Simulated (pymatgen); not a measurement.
# Simulated X-ray powder pattern of EuCuAs

EuCuAs is hexagonal, space group P6₃/mmc (No. 194). What is shown is a simulation from the crystal structure: Cu Kα radiation (1.5418 Å), from 5° to 90°, kinematic theory, the atoms at rest. Lines under 2 % of the strongest are left out.

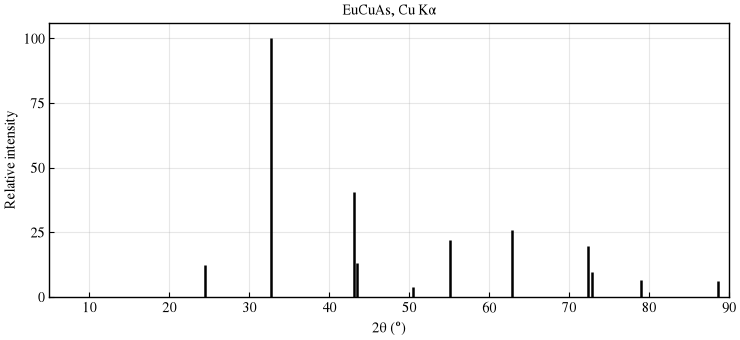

## Read from the plot

1. What d belongs to the highest line, at 2θ = 32.69°?
2. Where would the line at 62.84° stand with Co Kα radiation (1.79026 Å)?
3. (110) stands at 43.09° and (004) at 43.43°. What are a and c of this hexagonal cell?

## Answers

1. d = λ / (2 sin θ) = 1.5418 / (2 × sin 16.340°) = 2.740 Å; the planes are (102).
2. The spacing stays at 1.479 Å, so sin θ = 1.79026 / (2 × 1.479) = 0.6052 and 2θ = 74.5°.
3. (110) gives a = d√(4(h² + hk + k²)/3) = 2.099 × 2.000 = 4.20 Å; (004) gives c = 4d = 4 × 2.083 = 8.34 Å.

Run time: 1.2 s on 1 thread of Intel Xeon 6975P-C (Granite Rapids), shared host (pymatgen, X-ray powder pattern, EuCuAs).
